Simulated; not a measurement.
# BeAu3 (Pm-3m): scan of one input key

Wanted for BeAu3 (Pm-3m): a scan of one input key.

All numbers are computed with an electronic-structure code through its Python package. Level of theory: DFT PBE, plane waves, PAW.

## Step 1: Starting point

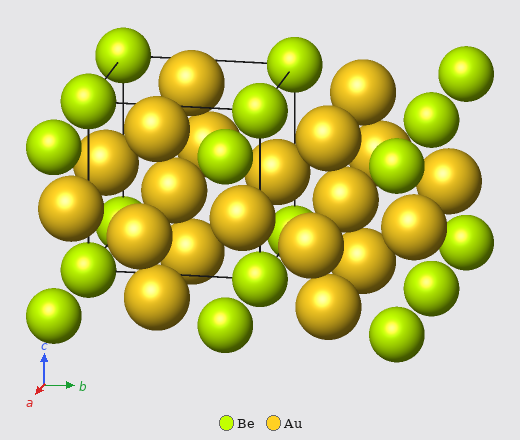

The starting structure, viewed slightly off an axis; beryllium green, gold amber. 2×2×1 cells are drawn. Atoms on cell faces are repeated.

The script holds or builds the structure itself.

## Step 2: The script

beau3.py

```python
'''Keys set on an Input object, for BeAu3.'''

import warnings

import dft as az

warnings.simplefilter('ignore', az.DeckWarning)

lattice = az.Lattice.of(
    (4.01171, 0.0, 0.0),
    (0.0, 4.01171, 0.0),
    (0.0, 0.0, 4.01171),
)
sites = [
    ('Be', (0.0, 0.0, 0.0)),
    ('Au', (0.0, 0.5, 0.5)),
    ('Au', (0.5, 0.0, 0.5)),
    ('Au', (0.5, 0.5, 0.0)),
]
cell = az.Crystal(lattice=lattice)
for symbol, position in sites:
    cell = cell.atom(symbol, position)

base = (
    cell.calculation()
    .pseudopotentials('paw')
    .kpoints(5)
    .occupations('fermi_dirac', width=0.15)
    .band_table()
)
typed = base.input()
rows = []
for value in [1, 2, 3]:
    edited = typed.set(az.key.basis.xc_grid, value)
    data = az.Session.from_dict(edited).plan().execute().report
    rows.append((value, data['free_energy_ev'], data['n_iterations'], len(data['eigenvalues_ev'][0]) if 'eigenvalues_ev' in data else 0))
for row in rows:
    print('; '.join(f'{name} = {round(v, 4) if isinstance(v, float) else v}' for name, v in zip(['xc grid', 'F eV', 'iterations', 'bands listed'], row)))
```

## Step 3: Launch

Started as:

```sh
> python beau3.py
```

Standard output:

```text
xc grid = 1; F eV = -39540.559; iterations = 6; bands listed = 37
xc grid = 2; F eV = -39540.559; iterations = 6; bands listed = 37
xc grid = 3; F eV = -39540.559; iterations = 6; bands listed = 37
```

Wall time 4.3 s (1 thread of Arm Neoverse V1, shared host); peak memory 0.37 GiB.

## Step 4: The runs side by side

From the records of these 3 runs:

| run | basis.xc_grid | energy from run 3 (meV/atom) | SCF cycles | CPU time (s) |
| --- | --- | --- | --- | --- |
| 1 | 1 | -0.01 | 6 | 1.2 |
| 2 | 2 | 0.00 | 6 | 1.1 |
| 3 | 3 | 0.00 | 6 | 1.1 |

Energies are free energies F = E - TS of the smeared occupations. 

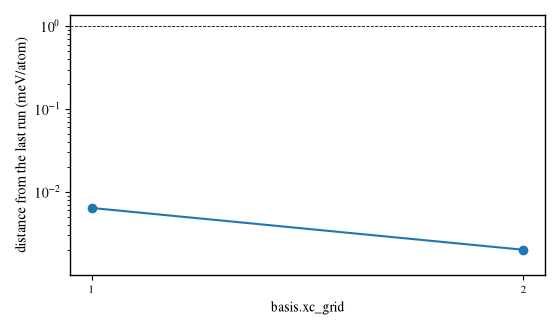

How far each run lies from the last one; the dashed line marks 1 meV/atom.

## Step 5: Results

| quantity | value |
| --- | --- |
| runs compared | 3 |
| last run but one, from the last | +0.00 meV/atom |
| within 5 meV/atom of the last run from | 1 |

From basis.xc_grid 1 on, the energy stays within 1 meV/atom of the last run. Reading the output:
- The mesh is modest for a metal, so energies can be off by several to tens of meV an atom and pressures by half a GPa or more; differences at equal mesh fare better.
- A Fermi-Dirac width this large means warm electrons, whose thermal share enters the free energy.
- Spin-orbit coupling, which matters for elements this heavy, is left out.
- No functional is typed, so the default, PBE, holds.
- This cell is a computed structure, which may not be the phase found in nature.
